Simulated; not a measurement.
InHCl$_{2}$O (charge +1): single-point calculation

InHCl$_{2}$O (InCl2(OH)), charge +1, multiplicity 2, computed with UKS revPBE-d3bj/STO-3G.

Some settings of this run were made unusual or wrong on purpose. The geometry comes from this level: PBE0-D4/def2-SVP.

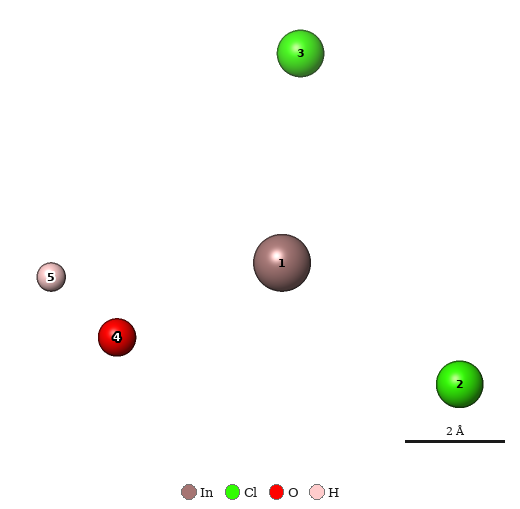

The structure (ball-and-stick view, seen at a tilt; atoms are numbered from 1 in the order of the input).

## What the run reported

| quantity | value |
| --- | --- |
| outcome | converged |
| total energy | −181470.5744 eV |
| mean-field energy | −181470.4370 eV |
| dispersion energy | −0.1373 eV |
| ⟨S²⟩ | 2.176 |
| SCF solution under orbital rotations | stable |
| hardware | 4 threads of Arm Neoverse V2, 23 GiB of memory available, shared host |
| wall time | 4.5 s (CPU time 17 s) |
| peak memory | 0.13 GiB |

## Diagnosis

The input was spoiled on purpose: the coordinates are scaled as if typed in the wrong unit. The program still converged, but the numbers can't be taken as results for the intended system. ⟨S²⟩ is 2.18 against 0.75 for a pure state: the solution is spin-contaminated.

## Input file
```yaml
crystal:
  periodic: [false, false, false]
  atoms:
    - {symbol: In, position_ang: [0.589576, 0.545916, -0.129752]}
    - {symbol: Cl, position_ang: [4.900664, 1.044864, -0.737013]}
    - {symbol: Cl, position_ang: [-2.019428, 4.098356, -0.139025]}
    - {symbol: O, position_ang: [-0.830612, -2.873275, 0.388496]}
    - {symbol: H, position_ang: [-2.640199, -2.815881, 0.617293]}
basis:
  gaussian: {orbitals: STO-3G}
total_charge: 1
magnetization: {spin_polarized: true, initial_magnetization: 1}
hamiltonian: {xc: {name: revPBE}, dispersion: d3bj}
scf: {omitted_lower_state_checks: [starts]}
```

Command:
```bash
dft run in.yaml --threads 4 --pin off --events-out ev --progress --plain --max-ram 3916MiB
```

## The program's output
```
Functional definition: revPBE
  name "revPBE"
  cite "Zhang & Yang, Phys. Rev. Lett. 80, 890 (1998) doi:10.1103/PhysRevLett.80.890"
  cite "Perdew, Burke & Ernzerhof, Phys. Rev. Lett. 77, 3865 (1996) doi:10.1103/PhysRevLett.77.3865"
  parameter kappa = 1.245
  parameter beta = 0.06672455060314922
  exchange = pbe_x(kappa = kappa, mu = beta*pi^2/3)
  correlation = pbe_c(beta = beta)
these checks for a lower state are left out or cut short: starts
616 factors; integrals over basis functions are off by at most 3.3e-5 eV
mean field evaluation 1: about -181131.1312 eV, gradient 6.2e1 eV
mean field evaluation 2: about -180998.4915 eV, gradient 1.5e1 eV
mean field evaluation 4: about -180644.2369 eV, gradient 9.2e1 eV
mean field evaluation 8: about -181454.4951 eV, gradient 3.8e1 eV
mean field evaluation 16: about -181470.4033 eV, gradient 2.3e-1 eV
mean field evaluation 32: about -181470.4353 eV, gradient 5.5e-3 eV
mean field -181470.43699322 eV, -6668.9155544207 hartree, gradient 2.9e-6 eV, S^2 2.175737; 0 other end points of the search recorded, 0 dependent functions left out
reference -181470.43703150 eV, -6668.9155558275 hartree; 46, 45 occupied and 5, 6 virtual orbitals, 616 factors
Total energy: -181470.57435769 eV, -6668.9206024720 hartree
Checks for a lower state left out: starts
```
